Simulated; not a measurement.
# ZnSe: single-point calculation

- system: ZnSe (slab, 4 atoms in the cell)
- method: DFT, PBE, dispersion d3bj, plane waves, PAW, PAW set soft_1, spin-polarised

The structure derives from an entry of the Crystallography Open Database. Figures and captions count atoms from 1; the log counts them from 0 in places.

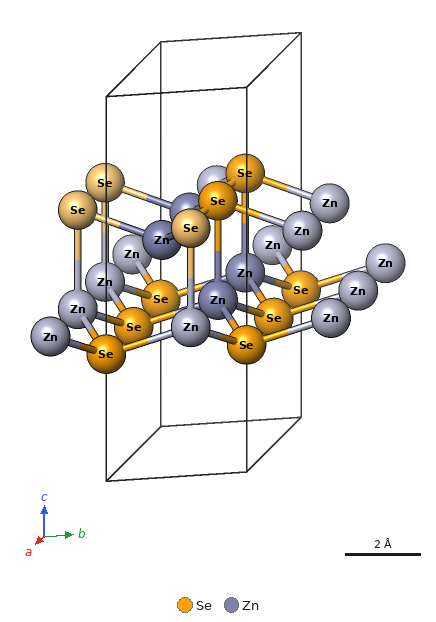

Figure 1. The structure (ball-and-stick view of the 2 × 1 repeat of the cell, with the vacuum cut short, seen slightly off an axis; neighbours outside the cell are drawn fainter). An atom can appear more than once, as a periodic image. Near neighbours in the periodic cell (some may lie outside the picture): Se has 3 Zn at 2.45 Å; Zn has 4 Se at 2.45 to 2.71 Å; Se has 4 Zn at 2.42 to 2.71 Å; Zn has 3 Se at 2.42 Å.

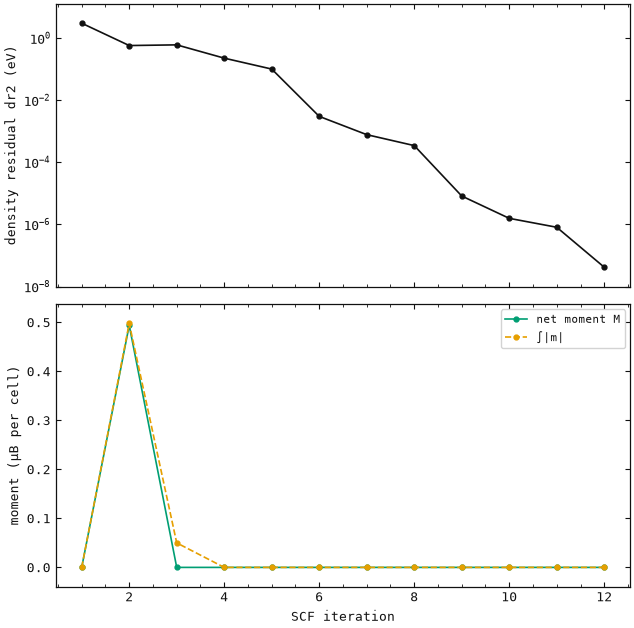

Figure 2. Convergence of the self-consistent field: density residual dr2 and magnetic moment against the SCF iteration. The residual falls almost steadily, with no more than small rises. The net moment starts and ends at 0.0 μB per cell, and ∫|m| falls to zero.

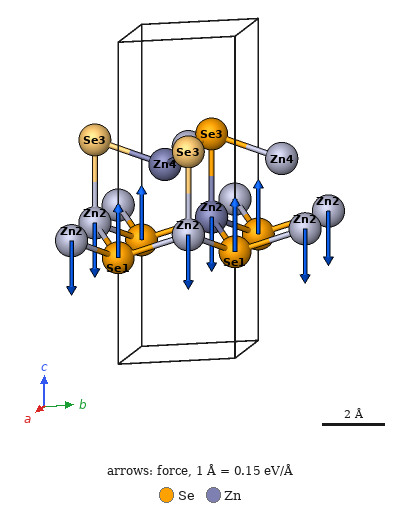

Figure 3. Forces on the atoms as blue arrows (ball-and-stick view of the cell of the calculation, with the vacuum cut short, seen slightly off an axis; neighbours outside the cell are drawn fainter; atoms are numbered from 1 in the order of the input); the smallest are left out. The largest act on Se1 (0.27 eV/Å); Zn2 (0.27 eV/Å). The geometry is not a stationary point of this energy.

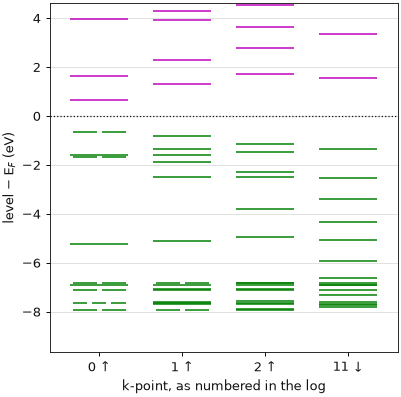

Figure 4. Kohn–Sham levels near the Fermi level (dotted) at the few k-points that the log prints; levels within 0.02 eV of each other stand side by side. Among these points the highest filled and lowest empty levels are 1.33 eV apart, which is the gap on the mesh.

These pictures come from the run below.

Input file:
```yaml
crystal:
  lattice:
    - [3.9986843328, 0.0, 0.0]
    - [-1.9993421664, 3.4629622139, 0.0]
    - [0.0, 0.0, 21.8791247452]
  atoms:
    - { symbol: Se, position: [0.0, 0.0, 0.1828226699] }
    - { symbol: Zn, position: [0.3333333333, 0.6666666667, 0.2201289164] }
    - { symbol: Se, position: [0.3333333333, 0.6666666667, 0.3441236719] }
    - { symbol: Zn, position: [0.6666666667, 0.3333333333, 0.3104263647] }
basis:
  ecutwfc: 420
kpoints:
  mp_grid: { grid: [9, 9, 1] }
hamiltonian:
  xc: pbe
  pseudopotentials: { kind: paw, paw: { folder: soft_1 } }
  dispersion: d3bj
scf:
  occupations: { method: gaussian, width: 0.001 }
output:
  forces: true
  eigenvalues: true
efield:
  axis: 3
  dipole_correction: true
  ramp_width: 0.04
magnetization:
  spin_polarized: true
```

Launched with:
```bash
dft run input.yaml --threads 1 --pin off --max-ram 3072MiB --backend cpu --events-out ev --progress --plain --runs-dir out
```

What the program printed:
```
Engine: dft, aarch64-unknown-linux-gnu
Pseudopotentials: kind: paw
Pseudopotential: Se, paw, valence charge 16, recommended cutoff 420 eV (normal), [file]
Pseudopotential: Zn, paw, valence charge 12, recommended cutoff 420 eV (normal), [file]
Functional definition: PBE
  parameter kappa = 0.804
  parameter beta = 0.06672455060314922
  exchange = pbe_x(kappa = kappa, mu = beta*pi^2/3)
  correlation = pbe_c(beta = beta)
Crystal: 4 atoms, lattice volume = 302.967 Å³
Basis set: ecut = 420 eV, 5977 PW (Γ), exchange–correlation on 54×54×300 points (8 copies of the dense FFT grid, shifted against one another)
Bands: 34, of which v1, the nominal top of the filled ones, is band 28 counted from 1 (27 counted from 0)
Symmetry: 6 space group operations
Space group: P3m1 (ITA 156), of the structure as read, at distance tolerance 6.7e-5 Å
k-points: 12 of 81 (time reversal used)
Non-local potential: Se, projectors of the file, l = 0: 2, l = 1: 2, l = 2: 3, l = 3: 1
Non-local potential: Zn, projectors of the file, l = 0: 2, l = 1: 2, l = 2: 3, l = 3: 1
PAW form: soft (Blöchl's): semilocal exchange-correlation on the pseudo side does not see the compensation charge
PAW one-centre angular grid: Se, 590 points (default); XC on 64 Gauss nodes
PAW one-centre angular grid: Zn, 590 points (default); XC on 64 Gauss nodes
Initial density: superposition of atomic densities (neutral atoms: chi_scale 0, normalization atom)
Initial wavefunctions: pseudopotential atomic-orbital guess
Functional: x = pbe(κ = 0.804, μ = 0.2195149727645171), c = pbe(β = 0.06672455060314922)
SCF iter   1: F=—  HF=-17579.984775 eV  |F-HF|=—  |Δ(HF+E_count)|=         —  Δρ=1.10e-2 (↑1.10e-2 ↓1.10e-2)  dr2=3.03e0  dr2_m=0.00e0  M=0.000 μB ∫|m|=0.000 μB  β_m=0.30  ethr=3.10e-3  p=0.000 e·Å  D=1.52e-7 V/Å  ΔV_dip=-0.00 eV  dr2_dipole=7.68e-2  V_vac-E_F(+/−)=5.18/5.18 eV  ⟨swp⟩=10.0  Hψ=2188  notcnv=0
efield: sawtooth ramp at fractional position 0.7435 (placed from the atoms, in the widest stretch of the axis that holds none; the zero of the levels goes with the place), width 0.0400; the density the first Hamiltonian is built on has a dipole p = 0.000 e·Å; the dipole correction subtracts the counter field D = 1.52e-7 V/Å, which shifts the + side's vacuum level by -0.00 eV against the − side's; the planar-averaged density in the ramp window peaks in size at 5.5e-6 e/Å³
preconditioner: auto → Resta (q_TF=auto, 2.059 Å⁻¹)  ε∞=2.6  [insulator: Δε(μ)=2.165 eV  Ē_g=10.111 eV  σ=0.001 eV  W_gap=1.00  n_scr=56 (ndim 8)  ℏωp=12.8 eV  f_vac=0.681  D(μ)=0.00/eV (n_scr^D=0)  ε∞_Penn≈2.6  vacuum switching on, ρ_ref=7.4e-3 e/Å³]
spin=Collinear: Resta preconditioning applied to the charge; magnetization (m = ρ↑ − ρ↓) channel mixes plain (no charge-response kernel on spin).
SCF iter   2: F=—  HF=-17578.703227 eV  |F-HF|=—  |Δ(HF+E_count)|=    1.28e0  Δρ=6.07e-3 (↑6.07e-3 ↓5.84e-3)  dr2=5.78e-1  dr2_m=1.67e-2  M=0.494 μB ∫|m|=0.498 μB  ethr=3.10e-3  p=0.061 e·Å  D=3.66e-2 V/Å  ΔV_dip=-0.80 eV  dr2_dipole=3.35e-2  V_vac-E_F(+/−)=4.78/5.58 eV  ⟨swp⟩=2.9  Hψ=764  notcnv=0  defer=21
Mixer restart at iter 2: flushing history
SCF iter   3: F=—  HF=-17579.311029 eV  |F-HF|=—  |Δ(HF+E_count)|=         —  Δρ=6.82e-3 (↑5.95e-3 ↓6.82e-3)  dr2=6.08e-1  dr2_m=1.59e-2  M=0.000 μB ∫|m|=0.050 μB  β_m=0.30  ethr=1.03e-3  p=0.061 e·Å  D=3.66e-2 V/Å  ΔV_dip=-0.80 eV  dr2_dipole=4.24e-3  V_vac-E_F(+/−)=4.83/5.63 eV  ⟨swp⟩=4.7  Hψ=1698  notcnv=0  defer=17
Mixer restart at iter 3: flushing history
density mixer auto → msr1: gapped (density of states about μ 0.03 of a free-electron gas's, 56 screened modes)
SCF iter   4: F=—  HF=-17579.213629 eV  |F-HF|=—  |Δ(HF+E_count)|=         —  Δρ=4.19e-3 (↑4.19e-3 ↓4.19e-3)  dr2=2.27e-1  dr2_m=0.00e0  M=0.000 μB ∫|m|=0.000 μB  β_m=0.30  ethr=1.03e-3  p=0.076 e·Å  D=4.51e-2 V/Å  ΔV_dip=-0.99 eV  dr2_dipole=1.80e-4  V_vac-E_F(+/−)=4.70/5.69 eV  ⟨swp⟩=7.9  Hψ=1245  notcnv=0
SCF iter   5: F=—  HF=-17579.178380 eV  |F-HF|=—  |Δ(HF+E_count)|=   3.52e-2  Δρ=3.03e-3 (↑3.03e-3 ↓3.03e-3)  dr2=1.01e-1  dr2_m=0.00e0  M=0.000 μB ∫|m|=0.000 μB  β_m=0.60  ethr=4.05e-4  p=0.078 e·Å  D=4.68e-2 V/Å  ΔV_dip=-1.02 eV  dr2_dipole=4.15e-5  V_vac-E_F(+/−)=4.64/5.66 eV  ⟨swp⟩=2.0  Hψ=555  notcnv=0  defer=18
SCF iter   6: F=—  HF=-17579.162765 eV  |F-HF|=—  |Δ(HF+E_count)|=   1.56e-2  Δρ=6.39e-4 (↑6.39e-4 ↓6.39e-4)  dr2=3.02e-3  dr2_m=0.00e0  M=0.000 μB ∫|m|=0.000 μB  β_m=0.69  ethr=1.81e-4  p=0.081 e·Å  D=4.82e-2 V/Å  ΔV_dip=-1.05 eV  dr2_dipole=3.18e-5  V_vac-E_F(+/−)=4.46/5.52 eV  ⟨swp⟩=3.0  Hψ=681  notcnv=0  defer=21
SCF iter   7: F=—  HF=-17579.163510 eV  |F-HF|=—  |Δ(HF+E_count)|=   7.44e-4  Δρ=1.90e-4 (↑1.90e-4 ↓1.90e-4)  dr2=7.79e-4  dr2_m=0.00e0  M=0.000 μB ∫|m|=0.000 μB  β_m=0.69  ethr=5.40e-6  p=0.084 e·Å  D=5.01e-2 V/Å  ΔV_dip=-1.10 eV  dr2_dipole=9.57e-5  V_vac-E_F(+/−)=4.43/5.53 eV  ⟨swp⟩=3.0  Hψ=909  notcnv=0  defer=21
SCF iter   8: F=—  HF=-17579.163470 eV  |F-HF|=—  |Δ(HF+E_count)|=   3.99e-5  Δρ=9.25e-5 (↑9.25e-5 ↓9.25e-5)  dr2=3.46e-4  dr2_m=0.00e0  M=0.000 μB ∫|m|=0.000 μB  β_m=0.57  ethr=1.39e-6  p=0.080 e·Å  D=4.76e-2 V/Å  ΔV_dip=-1.04 eV  dr2_dipole=8.56e-5  V_vac-E_F(+/−)=4.45/5.50 eV  ⟨swp⟩=3.0  Hψ=759  notcnv=0  defer=21
SCF iter   9: F=—  HF=-17579.163411 eV  |F-HF|=—  |Δ(HF+E_count)|=   5.86e-5  Δρ=2.90e-5 (↑2.90e-5 ↓2.90e-5)  dr2=8.22e-6  dr2_m=0.00e0  M=0.000 μB ∫|m|=0.000 μB  β_m=0.68  ethr=6.19e-7  p=0.082 e·Å  D=4.88e-2 V/Å  ΔV_dip=-1.07 eV  dr2_dipole=5.24e-8  V_vac-E_F(+/−)=4.44/5.51 eV  ⟨swp⟩=3.0  Hψ=589  notcnv=0  defer=21
SCF iter  10: F=—  HF=-17579.163431 eV  |F-HF|=—  |Δ(HF+E_count)|=   2.04e-5  Δρ=1.21e-5 (↑1.21e-5 ↓1.21e-5)  dr2=1.57e-6  dr2_m=0.00e0  M=0.000 μB ∫|m|=0.000 μB  β_m=0.69  ethr=1.47e-8  p=0.082 e·Å  D=4.87e-2 V/Å  ΔV_dip=-1.07 eV  dr2_dipole=5.97e-8  V_vac-E_F(+/−)=4.44/5.50 eV  ⟨swp⟩=2.3  Hψ=663  notcnv=0  defer=21
SCF iter  11: F=—  HF=-17579.163433 eV  |F-HF|=—  |Δ(HF+E_count)|=   1.24e-6  Δρ=1.05e-5 (↑1.05e-5 ↓1.05e-5)  dr2=8.10e-7  dr2_m=0.00e0  M=0.000 μB ∫|m|=0.000 μB  β_m=0.64  ethr=2.80e-9  p=0.082 e·Å  D=4.88e-2 V/Å  ΔV_dip=-1.07 eV  dr2_dipole=3.80e-8  V_vac-E_F(+/−)=4.44/5.50 eV  ⟨swp⟩=3.0  Hψ=844  notcnv=0  defer=21
SCF iter  12: F=-17579.163433 eV  HF=-17579.163433 eV  |F-HF|=2.47e-8  |Δ(HF+E_count)|=   4.41e-8  Δρ=1.44e-6 (↑1.44e-6 ↓1.44e-6)  dr2=4.18e-8  dr2_m=0.00e0  M=0.000 μB ∫|m|=0.000 μB  ethr=1.79e-10  p=0.082 e·Å  D=4.87e-2 V/Å  ΔV_dip=-1.07 eV  dr2_dipole=1.09e-11  V_vac-E_F(+/−)=4.44/5.50 eV  ⟨swp⟩=11.3  Hψ=2029  notcnv=0
SCF 1 converged in 12 iterations: F = -17579.163433 eV  dr2 = 4.18e-8
  greatest PAW one-centre occupation: 1.000 electrons in one spin orbital (limit 2), on the Se atom at site 2 (counted from 0), in its partial waves of l = 2
SCF converged after 12 iterations
Magnetization: 0.0000 μB (28.0000 up, 28.0000 down)
Absolute magnetization: 0.0000 μB (∫|ρ↑−ρ↓|)
Spin contamination: 0.0000 ħ² per cell (⟨S²⟩ above its minimum at these occupations)
Per-site moments (μB) at R_I (Å): [(0.0, 1.0100821765115269), (0.0, 1.0100821765115269), (0.0, 0.9996968742089548), (0.0, 0.9996968742089548)]
Free energy (F): -17579.163433 eV
Harris-Foulkes:  -17579.163433 eV  (|F-HF|=2.47e-8)
Internal energy: -17579.163433 eV  (E = F + TS)
E sigma→0 (E₀):  -17579.163433 eV
Fermi energy:    -1.280211 eV
Dipole field:    D = 0.048737 V/Å  (p = 0.081600 e·Å, saw-weighted, corrected)
Work function:   Φ+ = 4.4357 eV   Φ− = 5.5020 eV
Levels:          The Fermi level and band energies are counted from a zero that moves with the ramp; work functions are not
--- Per-component energies (eV) ---
  E_band       = -1259.900184
  E_kinetic    = 514.045858
  E_local      = -51975.604569  (includes V_loc(G=0)·N_el)
  E_nonlocal   = 932.015527
  E_hartree    = 25383.873114
  E_xc         = -325.851477
  E_vxc        = -281.091806  (∫ρ·V_xc dr)
  E_paw        = -8055.995977  (= ΣΔE_a)
  E_vpaw       = -1216.944176  (= ΣTr[D̂ρ^β])
  E_aug_tail   = -0.001257  (compensation charges beyond the density's cutoff)
  E_efield     = 0.001988  (sawtooth field / dipole correction)
  E_vefield    = -0.042202  (∫n·V_field dr)
  E_ewald      = 15949.302882
  E_disp       = -0.949521  (pairwise vdW)
  E_smearing   = -0.000000  (= −TS)
  E_closure    = 0.000000  (closes the sum)
  Σ components = -17579.163433   (vs F -17579.163433, Δ=0.00e0)
--- Forces (eV/Å), atoms counted from 1 ---
  atom   1  Se     0.00000000    -0.00000000     0.27202695
  atom   2  Zn     0.00000000     0.00000000    -0.27148008
  atom   3  Se     0.00000000    -0.00000000    -0.00975313
  atom   4  Zn     0.00000000     0.00000000     0.00923529
  max |Σ_I F_I| component: 2.90e-5 eV/Å
--- Band table (eV; the first three rows and the last of 24) ---
  k-point 0 ↑: bands = ["-49.3597", "-49.3597", "-49.3407", "-49.3407", "-49.3375", "-48.4198", "-48.4198", "-48.3768", "-48.3768", "-48.3639", "-15.4229", "-14.2461", "-9.2178", "-9.2178", "-8.9270", "-8.9242", "-8.9242", "-8.3790", "-8.3790", "-8.1819", "-8.0954", "-8.0954", "-6.4906", "-2.9470", "-2.9470", "-2.8636", "-1.9432", "-1.9432", "-0.6172", "0.3551", "2.6769", "3.3597", "3.3975", "3.3975"]
  k-point 1 ↑: bands = ["-49.3598", "-49.3597", "-49.3407", "-49.3407", "-49.3375", "-48.4198", "-48.4197", "-48.3768", "-48.3768", "-48.3638", "-15.3574", "-14.1864", "-9.2157", "-9.1980", "-8.9601", "-8.9225", "-8.8836", "-8.3952", "-8.3655", "-8.1767", "-8.1067", "-8.0962", "-6.3860", "-3.7790", "-3.1418", "-2.8596", "-2.6382", "-2.0927", "0.0225", "0.9950", "2.6609", "3.0027", "3.5646", "3.7217"]
  k-point 2 ↑: bands = ["-49.3598", "-49.3596", "-49.3407", "-49.3407", "-49.3374", "-48.4198", "-48.4197", "-48.3768", "-48.3768", "-48.3638", "-15.1831", "-14.0277", "-9.1956", "-9.1477", "-8.9799", "-8.9164", "-8.8561", "-8.4001", "-8.3308", "-8.1678", "-8.1233", "-8.0967", "-6.2057", "-5.0828", "-3.7711", "-3.5794", "-2.7455", "-2.4335", "0.4305", "1.4911", "2.3432", "3.2493", "3.8574", "4.1918"]
  k-point 11 ↓: bands = ["-49.3597", "-49.3596", "-49.3408", "-49.3407", "-49.3373", "-48.4197", "-48.4196", "-48.3769", "-48.3768", "-48.3637", "-14.7138", "-13.5934", "-9.0735", "-9.0219", "-8.9614", "-8.8991", "-8.6120", "-8.3834", "-8.2007", "-8.1791", "-8.1153", "-7.8801", "-7.1905", "-6.3437", "-5.5947", "-4.6709", "-3.8296", "-2.6464", "0.2926", "2.0568", "3.5160", "4.3947", "5.3692", "5.7316"]
```

Results in brief:

| quantity | value |
| --- | --- |
| outcome | converged |
| electrons treated | 56 |
| free energy | −17579.1634 eV |
| Fermi energy | −1.280 eV |
| gap on the k-point mesh | 1.33 eV |
| net moment of the cell | 0.00 μB |
| integrated absolute moment | 0.00 μB |
| largest force (length of the vector) | 0.272 eV/Å |
| hardware | 1 thread of Arm Neoverse V2, 24 GiB of memory available, shared host |
| wall time | 16 s |
| peak memory | 0.52 GiB |

Settings chosen away from the usual ones: scf.occupations.width set to 0.001 (from 0.05); magnetization set to {"spin_polarized": true}. Warnings of the run: spin is on but no starting moments are given; the state was not tested for a lower one.
